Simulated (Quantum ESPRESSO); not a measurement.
# Electron bands of AgBr

AgBr in the cubic space group Fm3̄m; a = 5.740 Å. These bands were computed with PBE in Quantum ESPRESSO (a plane-wave cutoff of 1034 eV). Dots are the computed points. Zero is the top of the valence band.

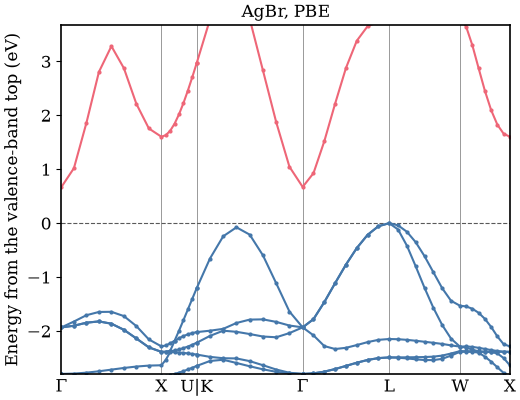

## Exercises

1. Where on the path is the highest filled state?
2. Where is the bottom of the conduction band?
3. Is the gap on this path direct, and how large is it?

## Answers

1. At L.
2. At Γ.
3. Indirect, 0.67 eV; the smallest vertical gap is 2.60 eV.

PBE as a rule gives too small a gap, so the measured one is probably larger. Spin–orbit coupling isn't included.

Measured cost of this study's runs, whether or not they are used above (Quantum ESPRESSO's pw.x, PBE, AgBr, 2 atoms, cutoff 76 Ry), all on 4 MPI ranks of Arm Neoverse N1, shared host:

| run | k-mesh | wall time |
| --- | --- | --- |
| SCF | 6×6×6 | 14 s |
| bands at fixed density | – | 11 s |

Each time is that of one step. Some steps read the files of earlier runs, which need not all be listed here.

[This study's Quantum ESPRESSO runs used version 7.5.]
